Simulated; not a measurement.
**Single-point calculation, with input and output: C6H**

- system: C6H (slab, 7 atoms in the cell)
- method: DFT, PBE, dispersion d3bj, plane waves, PAW, spin-polarised

The structure derives from an entry of the Crystallography Open Database. Some settings of this run were made unusual or wrong on purpose. Figures and captions count atoms from 1; the log counts them from 0 in places.

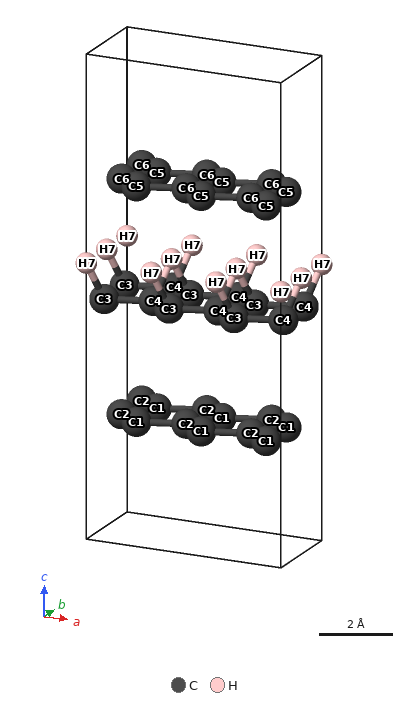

*The structure as given in the input (ball-and-stick view of the 3 × 2 repeat of the cell, with the vacuum cut short, seen slightly off an axis; atoms are numbered from 1 in the order of the input).*

### Input
```yaml
crystal:
  lattice:
    - [2.4656258795, 0.0, 0.0]
    - [-1.2328129398, 2.1341717714, 0.0]
    - [0.0, 0.0, 25.7842703295]
  atoms:
    - { symbol: C, position: [0.6666996624, 0.3333993247, 0.3296583495] }
    - { symbol: C, position: [0.3333003377, 0.6666006753, 0.3296583495] }
    - { symbol: C, position: [0.1701264108, 0.3402528216, 0.4580431102] }
    - { symbol: C, position: [0.8298735892, 0.6597471784, 0.4580431102] }
    - { symbol: C, position: [0.6663338629, 0.3326677259, 0.5858551344] }
    - { symbol: C, position: [0.3336661371, 0.6673322741, 0.5858551344] }
    - { symbol: H, position: [0.0, 0.0, 0.5005421888], spin: 1.0 }
basis:
  ecutwfc: 420
kpoints:
  mp_grid: { grid: [12, 12, 1] }
hamiltonian:
  xc: pbe
  dispersion: d3bj
scf:
  occupations: { method: gaussian, width: 0.05 }
  max_iter: 60
output:
  forces: true
  eigenvalues: true
magnetization:
  spin_polarized: true
  initial_magnetization: 40
efield:
  axis: 3
  dipole_correction: true
  ramp_width: 0.04
```

Command:
```bash
dft run input.yaml --threads 1 --pin off --max-ram 2560MiB --backend cpu --events-out ev --progress --plain --runs-dir out
```

### The program's output
```
Engine: dft, aarch64-unknown-linux-gnu
Pseudopotentials: kind: paw
Pseudopotential: C, paw, valence charge 4, recommended cutoff 420 eV (normal), C.paw
Pseudopotential: H, paw, valence charge 1, recommended cutoff 420 eV (normal), H.paw
Functional definition: PBE
  parameter kappa = 0.804
  parameter beta = 0.06672455060314922
  exchange = pbe_x(kappa = kappa, mu = beta*pi^2/3)
  correlation = pbe_c(beta = beta)
Crystal: 7 atoms, lattice volume = 135.679 Å³
Basis set: ecut = 420 eV, 2553 PW (Γ), exchange–correlation on 36×36×360 points (8 copies of the dense FFT grid, shifted against one another)
Bands: 40, of which v1, the nominal top of the filled ones, is band 13 counted from 1 (12 counted from 0)
Symmetry: 4 space group operations
k-points: 43 of 144
Non-local potential: C, projectors of the file, l = 0: 2, l = 1: 2, l = 2: 1
Non-local potential: H, projectors of the file, l = 0: 2, l = 1: 1
PAW form: soft (Blöchl's): semilocal exchange-correlation on the pseudo side does not see the compensation charge
PAW one-centre angular grid: C, 110 points (default); XC on 64 Gauss nodes
PAW one-centre angular grid: H, 110 points (default); XC on 64 Gauss nodes
Starting moments: Σ|m| = 40 μB on 7 of 7 sites
Initial wavefunctions: pseudopotential atomic-orbital guess
Functional: x = pbe(κ = 0.804, μ = 0.2195149727645171), c = pbe(β = 0.06672455060314922)
SCF iter   1: F=—  HF=-1483.776689 eV  |F-HF|=—  |Δ(HF+E_count)|=         —  Δρ=2.04e-1 (↑1.57e-1 ↓2.04e-1)  dr2=1.10e1  dr2_m=3.87e1  M=2.459 μB ∫|m|=2.480 μB  β_m=0.30  ethr=3.10e-3  p=0.000 e·Å  D=1.56e-6 V/Å  ΔV_dip=-0.00 eV  dr2_dipole=9.83e-2  V_vac-E_F(+/−)=6.83/6.83 eV  ⟨swp⟩=9.2  Hψ=20757  notcnv=0  defer=142
efield: sawtooth ramp at fractional position 0.9378 (placed from the atoms, in the widest stretch of the axis that holds none; the zero of the levels goes with the place), width 0.0400; the density the first Hamiltonian is built on has a dipole p = 0.000 e·Å; the dipole correction subtracts the counter field D = 1.56e-6 V/Å, which shifts the + side's vacuum level by -0.00 eV against the − side's; the planar-averaged density in the ramp window peaks in size at 1.2e-6 e/Å³
preconditioner: auto → none  [insulator: Δε(μ)=0.056 eV  Ē_g=22.860 eV  σ=0.050 eV  W_gap=0.55  n_scr=16 (ndim 8)  ℏωp=15.9 eV  f_vac=0.589  D(μ)=0.23/eV (n_scr^D=4)  ε∞_Penn≈1.5]
SCF iter   2: F=—  HF=-1502.151930 eV  |F-HF|=—  |Δ(HF+E_count)|=    1.84e1  Δρ=1.40e-1 (↑1.19e-1 ↓1.40e-1)  dr2=3.15e1  dr2_m=2.00e1  M=2.068 μB ∫|m|=2.070 μB  β_m=0.30  ethr=3.10e-3  p=0.115 e·Å  D=1.54e-1 V/Å  ΔV_dip=-3.96 eV  dr2_dipole=1.11e1  V_vac-E_F(+/−)=4.23/8.19 eV  ⟨swp⟩=3.1  Hψ=7734  notcnv=0  defer=1100  κ⁻¹=1.0e0(r=1)
preconditioner: auto → LDOS  [metal: Δε(μ)=0.008 eV  Ē_g=22.302 eV  σ=0.050 eV  W_gap=0.09  n_scr=16 (ndim 8)  ℏωp=15.9 eV  f_vac=0.593  D(μ)=1.04/eV (n_scr^D=8)]
spin=Collinear: LDOS preconditioning applied to the charge; magnetization (m = ρ↑ − ρ↓) channel mixes plain (no charge-response kernel on spin).
SCF iter   3: F=—  HF=-1511.052244 eV  |F-HF|=—  |Δ(HF+E_count)|=    8.90e0  Δρ=1.07e-1 (↑8.48e-2 ↓1.07e-1)  dr2=3.80e0  dr2_m=1.08e1  M=1.127 μB ∫|m|=1.150 μB  β_m=0.30  ethr=3.10e-3  p=-0.016 e·Å  D=-2.12e-2 V/Å  ΔV_dip=0.55 eV  dr2_dipole=2.78e-2  V_vac-E_F(+/−)=6.13/5.59 eV  ⟨swp⟩=3.4  Hψ=6446  notcnv=0  defer=1067  κ⁻¹=1.2e-2(r=2)
SCF iter   4: F=—  HF=-1514.871257 eV  |F-HF|=—  |Δ(HF+E_count)|=    3.82e0  Δρ=7.04e-2 (↑6.56e-2 ↓7.04e-2)  dr2=6.43e-1  dr2_m=5.67e0  M=0.792 μB ∫|m|=0.834 μB  β_m=0.30  ethr=3.10e-3  p=-0.016 e·Å  D=-2.12e-2 V/Å  ΔV_dip=0.55 eV  dr2_dipole=3.49e-2  V_vac-E_F(+/−)=4.58/4.03 eV  ⟨swp⟩=2.7  Hψ=6417  notcnv=0  defer=1061  κ⁻¹=2.2e-3(r=3)
SCF iter   5: F=—  HF=-1517.292698 eV  |F-HF|=—  |Δ(HF+E_count)|=    2.42e0  Δρ=4.99e-2 (↑4.99e-2 ↓4.87e-2)  dr2=1.54e-1  dr2_m=3.01e0  M=0.533 μB ∫|m|=0.591 μB  β_m=0.30  ethr=2.57e-3  p=0.007 e·Å  D=9.62e-3 V/Å  ΔV_dip=-0.25 eV  dr2_dipole=4.65e-2  V_vac-E_F(+/−)=3.71/3.96 eV  ⟨swp⟩=2.2  Hψ=5417  notcnv=0  defer=1080  κ⁻¹=1.1e-4(r=4)
SCF iter   6: F=—  HF=-1518.574757 eV  |F-HF|=—  |Δ(HF+E_count)|=    1.28e0  Δρ=3.58e-2 (↑3.58e-2 ↓3.52e-2)  dr2=5.03e-2  dr2_m=1.56e0  M=0.409 μB ∫|m|=0.453 μB  β_m=0.30  ethr=6.16e-4  p=0.005 e·Å  D=6.88e-3 V/Å  ΔV_dip=-0.18 eV  dr2_dipole=7.70e-3  V_vac-E_F(+/−)=3.82/4.00 eV  ⟨swp⟩=2.2  Hψ=4203  notcnv=0  defer=1079  κ⁻¹=1.4e-5(r=5)
SCF iter   7: F=—  HF=-1519.249300 eV  |F-HF|=—  |Δ(HF+E_count)|=   6.75e-1  Δρ=2.66e-2 (↑2.66e-2 ↓2.60e-2)  dr2=1.31e-1  dr2_m=8.54e-1  M=0.240 μB ∫|m|=0.281 μB  β_m=0.30  ethr=2.01e-4  p=0.005 e·Å  D=7.23e-3 V/Å  ΔV_dip=-0.19 eV  dr2_dipole=1.75e-3  V_vac-E_F(+/−)=3.82/4.01 eV  ⟨swp⟩=2.1  Hψ=4308  notcnv=0  defer=1081  κ⁻¹=3.6e-6(r=6)
SCF iter   8: F=—  HF=-1519.613060 eV  |F-HF|=—  |Δ(HF+E_count)|=   3.64e-1  Δρ=1.93e-2 (↑1.92e-2 ↓1.93e-2)  dr2=2.13e-1  dr2_m=4.56e-1  M=0.146 μB ∫|m|=0.195 μB  β_m=0.32  ethr=2.01e-4  p=-0.002 e·Å  D=-3.25e-3 V/Å  ΔV_dip=0.08 eV  dr2_dipole=4.66e-2  V_vac-E_F(+/−)=3.82/3.73 eV  ⟨swp⟩=2.9  Hψ=3906  notcnv=0  defer=1077
Mixer restart at iter 8: flushing history
spin-set hold released at iteration 8 (site moments contracting): the magnetisation degrees of freedom join the quasi-Newton model from the next iteration; the mixer history was flushed
SCF iter   9: F=—  HF=-1519.791423 eV  |F-HF|=—  |Δ(HF+E_count)|=   1.78e-1  Δρ=1.33e-2 (↑1.32e-2 ↓1.33e-2)  dr2=6.17e-3  dr2_m=2.18e-1  M=0.139 μB ∫|m|=0.171 μB  β_m=0.53  ethr=2.01e-4  p=0.016 e·Å  D=2.15e-2 V/Å  ΔV_dip=-0.56 eV  dr2_dipole=2.04e-4  V_vac-E_F(+/−)=3.33/3.88 eV  ⟨swp⟩=2.5  Hψ=5466  notcnv=0  defer=1059
density mixer auto → msr1: a metal under ldos (density of states about μ 0.38 of a free-electron gas's, 16 screened modes)
SCF iter  10: F=—  HF=-1519.954237 eV  |F-HF|=—  |Δ(HF+E_count)|=   1.63e-1  Δρ=4.80e-3 (↑4.74e-3 ↓4.80e-3)  dr2=3.63e-3  dr2_m=2.81e-2  M=0.116 μB ∫|m|=0.134 μB  β_m=0.76  ethr=2.47e-5  p=0.023 e·Å  D=3.10e-2 V/Å  ΔV_dip=-0.80 eV  dr2_dipole=4.89e-4  V_vac-E_F(+/−)=3.21/4.01 eV  ⟨swp⟩=2.4  Hψ=4845  notcnv=0  defer=1059
SCF iter  11: F=—  HF=-1519.982009 eV  |F-HF|=—  |Δ(HF+E_count)|=   2.78e-2  Δρ=1.09e-3 (↑9.64e-4 ↓1.09e-3)  dr2=1.09e-2  dr2_m=1.04e-3  M=0.040 μB ∫|m|=0.049 μB  β_m=0.78  ethr=1.45e-5  p=0.023 e·Å  D=3.11e-2 V/Å  ΔV_dip=-0.80 eV  dr2_dipole=2.56e-3  V_vac-E_F(+/−)=3.22/4.02 eV  ⟨swp⟩=2.3  Hψ=6418  notcnv=0  defer=1061
SCF iter  12: F=—  HF=-1519.981966 eV  |F-HF|=—  |Δ(HF+E_count)|=   4.21e-5  Δρ=4.77e-4 (↑4.75e-4 ↓4.77e-4)  dr2=2.06e-3  dr2_m=2.40e-4  M=0.047 μB ∫|m|=0.052 μB  β_m=0.89  ethr=1.45e-5  p=0.027 e·Å  D=3.57e-2 V/Å  ΔV_dip=-0.92 eV  dr2_dipole=3.52e-4  V_vac-E_F(+/−)=3.21/4.13 eV  ⟨swp⟩=2.0  Hψ=3271  notcnv=0  defer=1061
SCF iter  13: F=—  HF=-1519.982466 eV  |F-HF|=—  |Δ(HF+E_count)|=   4.99e-4  Δρ=3.55e-4 (↑2.54e-4 ↓3.55e-4)  dr2=4.15e-3  dr2_m=2.31e-5  M=0.036 μB ∫|m|=0.039 μB  β_m=0.68  ethr=8.26e-6  p=0.027 e·Å  D=3.54e-2 V/Å  ΔV_dip=-0.91 eV  dr2_dipole=4.53e-4  V_vac-E_F(+/−)=3.18/4.09 eV  ⟨swp⟩=2.0  Hψ=4004  notcnv=0  defer=1061
SCF iter  14: F=—  HF=-1519.982362 eV  |F-HF|=—  |Δ(HF+E_count)|=   1.04e-4  Δρ=2.49e-4 (↑1.70e-4 ↓2.49e-4)  dr2=2.00e-3  dr2_m=1.32e-5  M=0.030 μB ∫|m|=0.032 μB  β_m=0.84  ethr=8.26e-6  p=0.027 e·Å  D=3.65e-2 V/Å  ΔV_dip=-0.94 eV  dr2_dipole=3.04e-4  V_vac-E_F(+/−)=3.18/4.13 eV  ⟨swp⟩=2.0  Hψ=2978  notcnv=0  defer=1061
SCF iter  15: F=—  HF=-1519.982360 eV  |F-HF|=—  |Δ(HF+E_count)|=   1.63e-6  Δρ=6.78e-5 (↑6.78e-5 ↓3.31e-5)  dr2=3.99e-5  dr2_m=1.68e-6  M=0.009 μB ∫|m|=0.009 μB  β_m=0.85  ethr=8.00e-6  p=0.027 e·Å  D=3.62e-2 V/Å  ΔV_dip=-0.93 eV  dr2_dipole=1.13e-5  V_vac-E_F(+/−)=3.20/4.13 eV  ⟨swp⟩=2.0  Hψ=3162  notcnv=0  defer=1061
SCF iter  16: F=—  HF=-1519.982358 eV  |F-HF|=—  |Δ(HF+E_count)|=   2.44e-6  Δρ=6.12e-5 (↑2.43e-5 ↓6.12e-5)  dr2=6.18e-5  dr2_m=1.44e-6  M=0.008 μB ∫|m|=0.009 μB  β_m=0.85  ethr=1.60e-7  p=0.028 e·Å  D=3.67e-2 V/Å  ΔV_dip=-0.95 eV  dr2_dipole=1.05e-5  V_vac-E_F(+/−)=3.19/4.14 eV  ⟨swp⟩=2.1  Hψ=4737  notcnv=0  defer=1061
SCF iter  17: F=—  HF=-1519.982362 eV  |F-HF|=—  |Δ(HF+E_count)|=   4.42e-6  Δρ=2.02e-5 (↑2.02e-5 ↓1.95e-5)  dr2=1.02e-7  dr2_m=4.77e-7  M=0.003 μB ∫|m|=0.005 μB  β_m=0.92  ethr=1.60e-7  p=0.027 e·Å  D=3.66e-2 V/Å  ΔV_dip=-0.94 eV  dr2_dipole=5.12e-11  V_vac-E_F(+/−)=3.19/4.14 eV  ⟨swp⟩=1.8  Hψ=2744  notcnv=0  defer=1061
SCF iter  18: F=—  HF=-1519.982364 eV  |F-HF|=—  |Δ(HF+E_count)|=   1.97e-6  Δρ=1.34e-5 (↑1.34e-5 ↓8.51e-6)  dr2=6.31e-7  dr2_m=1.32e-7  M=0.000 μB ∫|m|=0.002 μB  β_m=0.92  ethr=4.00e-10  p=0.027 e·Å  D=3.66e-2 V/Å  ΔV_dip=-0.94 eV  dr2_dipole=1.48e-7  V_vac-E_F(+/−)=3.19/4.14 eV  ⟨swp⟩=19.8  Hψ=29464  notcnv=0
SCF iter  19: F=—  HF=-1519.982365 eV  |F-HF|=—  |Δ(HF+E_count)|=   4.07e-7  Δρ=8.17e-6 (↑8.17e-6 ↓3.93e-6)  dr2=8.05e-7  dr2_m=3.15e-8  M=-0.001 μB ∫|m|=0.001 μB  β_m=0.92  ethr=4.08e-10  p=0.027 e·Å  D=3.66e-2 V/Å  ΔV_dip=-0.94 eV  dr2_dipole=1.63e-7  V_vac-E_F(+/−)=3.19/4.14 eV  ⟨swp⟩=3.0  Hψ=3674  notcnv=0
SCF iter  20: F=—  HF=-1519.982365 eV  |F-HF|=—  |Δ(HF+E_count)|=   1.67e-7  Δρ=2.13e-6 (↑2.13e-6 ↓1.16e-6)  dr2=8.09e-8  dr2_m=1.42e-9  M=-0.000 μB ∫|m|=0.000 μB  β_m=0.96  ethr=4.00e-10  p=0.027 e·Å  D=3.66e-2 V/Å  ΔV_dip=-0.94 eV  dr2_dipole=1.88e-8  V_vac-E_F(+/−)=3.19/4.14 eV  ⟨swp⟩=6.9  Hψ=16081  notcnv=0
SCF iter  21: F=-1519.982365 eV  HF=-1519.982365 eV  |F-HF|=4.91e-9  |Δ(HF+E_count)|=   1.32e-8  Δρ=4.03e-7 (↑4.03e-7 ↓2.80e-7)  dr2=8.45e-10  dr2_m=2.10e-11  M=-0.000 μB ∫|m|=0.000 μB  ethr=3.24e-10  p=0.027 e·Å  D=3.66e-2 V/Å  ΔV_dip=-0.94 eV  dr2_dipole=6.01e-11  V_vac-E_F(+/−)=3.19/4.14 eV  ⟨swp⟩=7.1  Hψ=13174  notcnv=0
SCF 1 converged in 21 iterations: F = -1519.982365 eV  dr2 = 8.45e-10
  greatest PAW one-centre occupation: 0.672 electrons in one spin orbital (limit 2), on the C atom at site 0 (counted from 0), in its partial waves of l = 0
```

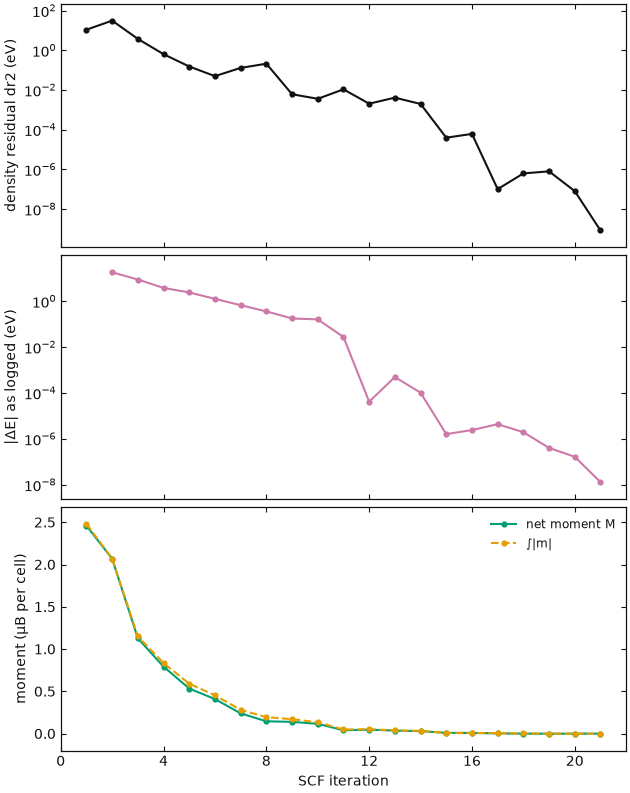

*Convergence of the self-consistent field: density residual dr2, size of the energy change and magnetic moment against the SCF iteration.*

The residual falls unevenly and jumps up by a factor of two or more 5 times on the way down. The net moment goes from 2.5 to 0.0 μB per cell, and ∫|m| falls to zero.

```
WARN: the starting moments were not kept: the SCF closed with an absolute magnetisation of 1.8e-5 μB, where they sum to 40 μB in size (7 sites). That is at most 0.1 of that sum. Measured as dr2_m measures the in/out step, that magnetisation stands 7.7e-11 eV from none, at or under the dr2_threshold of 1.0e-7 eV: it is no larger than a step whose dr2_m would equal this threshold. The system may hold no moment; this SCF shows only that its start led to no more than that. To try another start: raise the starting moments (crystal.atoms[].spin, magnetization.per_species, magnetization.initial_magnetization, or on a non-collinear deck that types none of these the spinor_matrix: blocks that start its atoms; where the total moment is fixed, keep their sum and leave initial_magnetization as it is; typed ones take the place of any that the run laid by itself, positive ones on a crystal's lanthanoids without a Hubbard term where scf.initial_density.shell_occupations: [] is typed) or, if the notice of its spin-set hold's release reads "site moments contracting" or "site moments show no strong build", lengthen the hold (scf.mixing.spin_hold: { on: { confirm: 4 } }). Each may lead to a state that holds a moment. A second SCF, from the converged charge density, with the starting moments and any scf.initial_density.shell_occupations laid on it anew, would have followed, and was not run: the deck does not ask for one (magnetization.retry_lost_moments is false, the default). To let it run, set magnetization.retry_lost_moments: true and run the deck again, where that key's refused combinations let it; where memory then withholds it, that run's warning says so.
SCF converged after 21 iterations
Magnetization: -0.0000 μB (12.5000 up, 12.5000 down)
Absolute magnetization: 0.0000 μB (∫|ρ↑−ρ↓|, with the PAW one-centre terms)
Spin contamination: 0.0000 ħ² per cell (⟨S²⟩ above its minimum at these occupations)
Per-site moments (μB) at R_I (Å): [(-1.3098885896286583e-8, 0.5870134275873145), (-1.3098885901497153e-8, 0.5870134275873145), (-1.8610100907682773e-6, 0.5422610180919213), (-1.861010090764873e-6, 0.5422610180919213), (-8.448178844996181e-7, 0.5857253076440805), (-8.448178845038302e-7, 0.5857253076440805), (2.447113048159291e-8, 0.5422610180919213)]
Free energy (F): -1519.982365 eV
Harris-Foulkes:  -1519.982365 eV  (|F-HF|=4.91e-9)
Internal energy: -1519.980162 eV  (E = F + TS)
E sigma→0 (E₀):  -1519.981263 eV
Entropy (-TS):   -0.002203 eV (-0.315 meV/atom)
Fermi energy:    1.041081 eV
Dipole field:    D = 0.036654 V/Å  (p = 0.027483 e·Å, saw-weighted, corrected)
Work function:   Φ+ = 3.1941 eV   Φ− = 4.1392 eV
Levels:          The Fermi level and band energies are counted from a zero that moves with the ramp; work functions are not
--- Per-component energies (eV) ---
  E_band       = -227.773638
  E_kinetic    = 566.400031
  E_local      = -19757.094937  (includes V_loc(G=0)·N_el)
  E_nonlocal   = 165.458306
  E_hartree    = 9605.105705
  E_xc         = -298.840283
  E_vxc        = -370.774040  (∫ρ·V_xc dr)
  E_paw        = -596.949948  (= ΣΔE_a)
  E_vpaw       = -41.931066  (= ΣTr[D̂ρ^β])
  E_aug_tail   = -0.001067  (compensation charges beyond the density's cutoff)
  E_efield     = 0.000504  (sawtooth field / dipole correction)
  E_vefield    = -0.041594  (∫n·V_field dr)
  E_ewald      = 8796.794812
  E_disp       = -0.853283  (pairwise vdW)
  E_smearing   = -0.002203  (= −TS)
  E_closure    = -0.000000  (closes the sum)
  Σ components = -1519.982365   (vs F -1519.982365, Δ=0.00e0)
--- Forces (eV/Å), atoms counted from 1 ---
  atom   1  C      0.00000000    -0.01421523     0.00039102
  atom   2  C     -0.00000000     0.01421523     0.00039102
  atom   3  C     -0.00000000     0.01387834     0.00010194
  atom   4  C      0.00000000    -0.01387834     0.00010194
  atom   5  C      0.00000000    -0.00229983    -0.00025284
  atom   6  C     -0.00000000     0.00229983    -0.00025284
  atom   7  H      0.00000000     0.00000000    -0.00046979
  max |Σ_I F_I| component: 1.05e-5 eV/Å
--- Band table (eV; the first three rows and the last of 86) ---
  k-point 0 ↑: bands = ["-21.1823", "-19.6446", "-18.6374", "-10.8076", "-7.7060", "-6.7170", "-4.1369", "-3.9432", "-3.1492", "-3.0724", "-2.1377", "-2.1270", "1.9229", "3.8741", "4.5462", "4.8639", "5.6980", "6.6660", "6.9004", "7.4137", "7.6902", "8.1828", "8.2878", "8.7175", "9.2361", "9.2387", "9.3525", "9.5243", "11.2121", "11.3081", "11.9426", "12.3270", "12.3960", "12.6273", "13.3847", "14.7976", "15.7039", "17.5160", "19.6058", "20.6654"]
  k-point 1 ↑: bands = ["-21.0136", "-19.4802", "-18.4732", "-10.6275", "-7.5134", "-6.5262", "-4.6165", "-4.4620", "-3.7990", "-3.4176", "-2.7802", "-2.4779", "2.0477", "4.0830", "4.7686", "5.0816", "5.9213", "6.8701", "7.0869", "7.6358", "8.2874", "8.3730", "8.7707", "8.8825", "9.0316", "9.3165", "9.5995", "9.9336", "10.7374", "11.4310", "11.7466", "11.9895", "12.6946", "12.8768", "13.6869", "15.0416", "16.0570", "17.7773", "19.8204", "20.8929"]
  k-point 2 ↑: bands = ["-20.5094", "-18.9888", "-17.9822", "-10.1242", "-6.9781", "-6.2966", "-5.8645", "-5.4356", "-5.2294", "-4.4226", "-4.2232", "-3.2740", "2.3388", "4.6907", "5.4296", "5.7141", "6.5768", "6.9519", "7.3730", "7.7085", "8.2001", "8.3523", "9.1908", "9.2419", "9.5877", "10.1944", "10.1955", "10.3072", "10.7325", "11.7742", "12.0672", "12.5623", "13.5215", "13.6747", "14.6538", "15.6679", "16.7669", "18.3195", "20.2640", "20.6684"]
  k-point 42 ↓: bands = ["-16.9881", "-15.3534", "-14.3528", "-11.4457", "-10.7121", "-10.6097", "-9.6365", "-9.0869", "-8.0667", "-5.8281", "-2.8911", "-1.8748", "1.2918", "2.7687", "3.7238", "5.5876", "8.4665", "9.8861", "10.3736", "10.8872", "10.9173", "11.7204", "11.8639", "12.0477", "12.2639", "12.5386", "12.5878", "13.2525", "13.5330", "13.5823", "14.0163", "15.3084", "15.7153", "17.0484", "17.3963", "18.1811", "18.2319", "18.5601", "18.6143", "18.8341"]
```

### What the run reported

```tsv
quantity	value
outcome	converged
electrons treated	25
free energy	−1519.9824 eV
Fermi energy	1.041 eV
gap on the k-point mesh	none (metallic)
net moment of the cell	0.00 μB
integrated absolute moment	0.00 μB
largest force (length of the vector)	0.014 eV/Å
hardware	1 thread of Arm Neoverse V2, 128 GiB of memory available, shared host
wall time	78 s
peak memory	0.56 GiB
```

### Notes

This input holds a deliberate fault: an impossible spin (`magnetization`). The run converged; whether the setting changed the result can't be told without a sound run beside it. Warnings of the run: some starting moments were not kept.
